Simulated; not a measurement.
# Which phonons couple to the electrons of LaPtGe

LaPtGe, tetragonal, space group I4₁md (No. 109), a = 4.243 Å and c = 14.948 Å. Computed with PBEsol: phonons by linear response on 3 × 3 × 3 wavevectors and couplings interpolated to a 16 × 16 × 16 mesh, at the computed lattice constants.

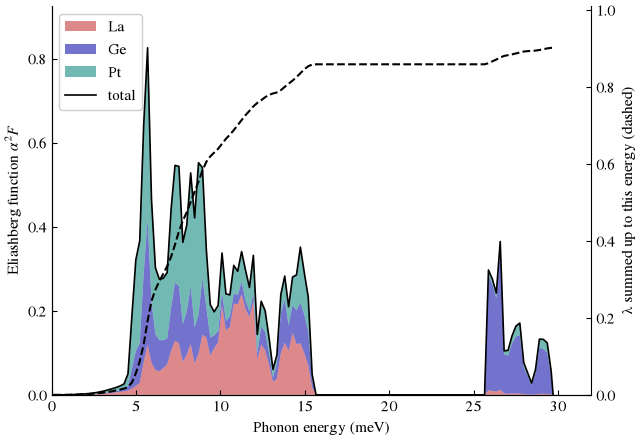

α²F counts the phonons at each energy, weighted by how strongly they scatter electrons at the Fermi level; λ is twice the integral of α²F(ω)/ω. The dashed line ends at λ = 0.90. Phonons under 7.8 meV supply half of it. Pt accounts for 45 % of λ. The logarithmic mean of the phonon energies, weighted by the coupling, is 8.2 meV. With μ* = 0.1 for the Coulomb repulsion the Allen–Dynes formula turns these numbers into a superconducting transition near 5.8 K, an estimate that depends strongly on λ and μ*. The density of states at the Fermi level is 1.68 per eV, spin and cell.

Spin–orbit coupling is left out; with Pt in the crystal it can change these values noticeably.

The run (DFPT phonons and electron-phonon coupling, PBEsol, LaGePt, 6 atoms, k-mesh 9×9×9, cutoff 420 eV, q-mesh 3×3×3, dense mesh 16×16×16) took 3.3 min on 1 × NVIDIA GB200 with 16 threads of Arm Neoverse V2, shared host.
